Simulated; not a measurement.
C5H12O2: single-point calculation

C5H12O2, computed with RKS LC-wPBE/def2-TZVPP.

The geometry comes from this level: PBE0-D4/def2-TZVP.

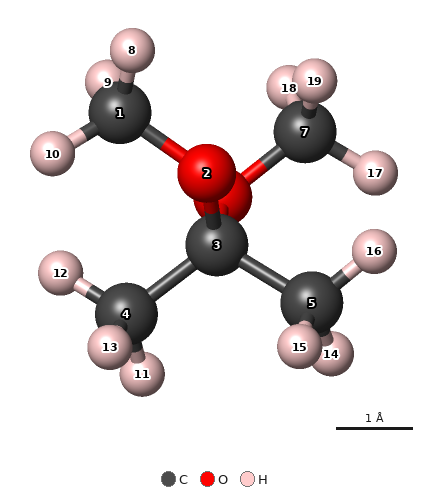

Figure 1. The structure (ball-and-stick view, seen at a tilt; atoms are numbered from 1 in the order of the input). Bond lengths as drawn: C–C 1.52 Å, C–H 1.09 to 1.10 Å and C–O 1.41 Å.

## Input file
```yaml
crystal:
  periodic: [false, false, false]
  atoms:
    - {symbol: C, position_ang: [1.306005, -1.611186, -0.433306]}
    - {symbol: O, position_ang: [0.913577, -0.635065, 0.501779]}
    - {symbol: C, position_ang: [0.109594, 0.411139, 0.001593]}
    - {symbol: C, position_ang: [0.751064, 1.128191, -1.171736]}
    - {symbol: C, position_ang: [-0.092109, 1.343837, 1.181312]}
    - {symbol: O, position_ang: [-1.107504, -0.092413, -0.504597]}
    - {symbol: C, position_ang: [-1.935533, -0.750426, 0.424155]}
    - {symbol: H, position_ang: [1.691027, -2.455439, 0.139298]}
    - {symbol: H, position_ang: [0.462491, -1.948851, -1.043610]}
    - {symbol: H, position_ang: [2.100821, -1.248146, -1.094833]}
    - {symbol: H, position_ang: [0.161220, 2.007844, -1.430885]}
    - {symbol: H, position_ang: [0.787929, 0.479783, -2.047482]}
    - {symbol: H, position_ang: [1.762797, 1.442867, -0.911649]}
    - {symbol: H, position_ang: [-0.812468, 2.122228, 0.925460]}
    - {symbol: H, position_ang: [0.856824, 1.811276, 1.445679]}
    - {symbol: H, position_ang: [-0.448519, 0.793495, 2.052415]}
    - {symbol: H, position_ang: [-2.445453, -0.044730, 1.089831]}
    - {symbol: H, position_ang: [-2.688602, -1.286837, -0.153799]}
    - {symbol: H, position_ang: [-1.373193, -1.467564, 1.030365]}
basis:
  gaussian: {orbitals: def2-TZVPP}
hamiltonian: {xc: {name: LC-wPBE}}
output: {orbitals: {seedname: orbitals}}
```

Run on 2 CPU threads and a GPU, shared host.

Run as:
```bash
dft run in.yaml --threads 2 --pin off --events-out ev --progress --plain --max-ram 32768MiB --backend cuda --devices 0, --max-vram 18GiB
```

## Log
```
Functional definition: LC-wPBE
  name "LC-wPBE"
  cite "Vydrov & Scuseria, J. Chem. Phys. 125, 234109 (2006) doi:10.1063/1.2409292"
  cite "Heyd & Scuseria, J. Chem. Phys. 120, 7274 (2004) doi:10.1063/1.1668634"
  cite "Ernzerhof & Perdew, J. Chem. Phys. 109, 3313 (1998) doi:10.1063/1.476928"
  cite "Perdew, Burke & Ernzerhof, Phys. Rev. Lett. 77, 3865 (1996) doi:10.1103/PhysRevLett.77.3865"
  parent pbe
  parameter omega = 0.4/bohr
  exchange = pbe_x_sr(omega) + exact_x_lr(omega)
  correlation = pbe_c
1910 factors; their error is unknown
620 factors; integrals over basis functions are off by at most 1.9e-5 eV
mean field evaluation 1: about -9466.4953 eV, gradient 5.8e1 eV
mean field evaluation 2: about -9469.6347 eV, gradient 4.5e1 eV
mean field evaluation 4: about -9472.9405 eV, gradient 2.5e0 eV
mean field evaluation 8: about -9472.9607 eV, gradient 6.5e-2 eV
mean field evaluation 16: about -9472.9053 eV, gradient 1.7e-4 eV
mean field -9472.90527241 eV, -348.1228477952 hartree, gradient 6.9e-5 eV, S^2 0.000000; 0 other end points of the search recorded, 0 dependent functions left out
reference -9472.90527242 eV, -348.1228477955 hartree; 29, 29 occupied and 356, 356 virtual orbitals, 1910 factors
Total energy: -9472.90527242 eV, -348.1228477955 hartree
```

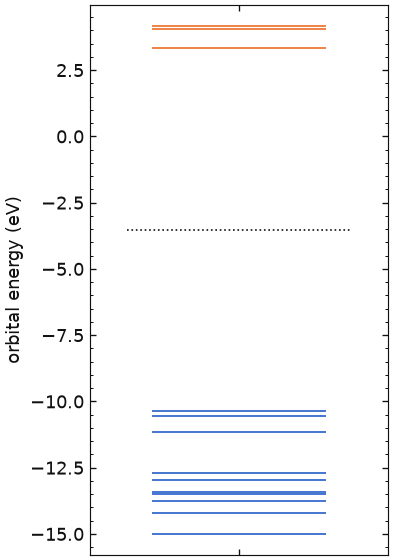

Figure 2. Orbital energies near the frontier; the dotted line parts filled from empty levels, and levels within 0.02 eV of each other stand side by side. Highest filled −10.38 eV, lowest empty 3.34 eV, 13.72 eV apart.

## Summary

- outcome: converged
- total energy: −9472.9053 eV
- SCF solution under orbital rotations: stable
- HOMO: −10.38 eV
- LUMO: 3.34 eV
- wall time: 6 s (CPU time 6.4 s)
- peak memory: 0.9 GiB

Hardware used: one NVIDIA H100 GPU, with 2 threads of AMD EPYC 7R13. The machine and GPU were shared, and the program was a development build.
